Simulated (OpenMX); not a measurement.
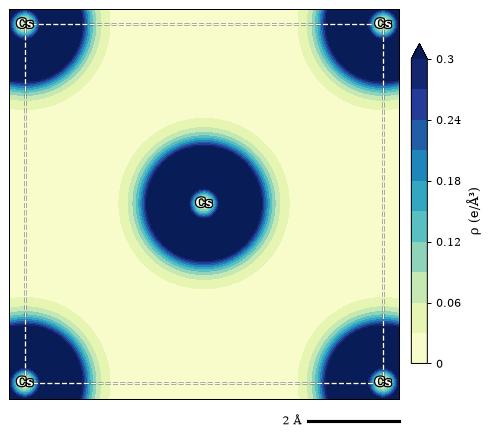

Figure. Cs. Valence electron density on the (010) plane of the conventional cell.

Space group Fm-3m; a structure from a database of computed crystals, not necessarily the ambient phase.

Level of theory: OpenMX 3.8.5, OpenMX Kohn-Sham DFT of a periodic cell, PBE with D4, OpenMX 2013 PBE set.

In a pseudopotential calculation such maps are meaningful between the atoms, not at the nuclei.

Input file:

```
from ase.io import read
from ase.calculators.openmx import OpenMX
from ase.calculators.mixing import SumCalculator
from dftd4.ase import DFTD4

atoms = read('Cs.cif')

def calculator():
    omx = OpenMX(
        label='Cs',
        command='openmx',
        nohup=True,
        xc='GGA-PBE',
        kpts=(7, 7, 7),
        system_currentdirectory='./',
        data_path='./DFT_DATA13',
        level_of_fileout=1,
        definition_of_atomic_species=[['Cs', 'Cs12.0-s2p2d1', 'Cs_PBE13']],
        atoms_speciesandcoordinates_unit='Ang',
        atoms_speciesandcoordinates=[['1', 'Cs', '0', '0', '0', 4.5, 4.5]],
        scf_spinpolarization='off',
        scf_electronictemperature=580.226,
        scf_energycutoff=300.0,
        scf_maxiter=100,
        scf_eigenvaluesolver='band',
        scf_mixing_type='rmm-diisk',
        scf_init_mixing_weight=0.05,
        scf_min_mixing_weight=0.001,
        scf_max_mixing_weight=0.3,
        scf_mixing_history=25,
        scf_mixing_startpulay=8,
        scf_criterion=1e-08,
        voronoi_charge=True,
        energy_decomposition=True,
    )
    return SumCalculator([omx, DFTD4(method='pbe')])

atoms.calc = calculator()
print('forces_eV_A', atoms.get_forces().round(6).tolist())
print('energy_eV', round(atoms.get_potential_energy(), 6))
print('dispersion_eV', round(atoms.calc.mixer.calcs[1].get_potential_energy(atoms), 6))
```

Launched as:

```sh
python run.py > run.log
```

Below, planes, directions and counts refer to the conventional cell (a = 7.90 Å, b = 7.90 Å, c = 7.90 Å, α = 90.00°, β = 90.00°, γ = 90.00°).

Q: Interpret the plot.

A: The section cuts through Cs sites. Cs–Cs (5.58 Å): ρ at the midpoint is about 0.01 e/Å³. Between the atoms the lowest density in this plane is 0.007 e/Å³.

Cost: the OpenMX run behind this took 2.7 min (wall time) on one thread of Arm Neoverse V1. The host was shared with other jobs.
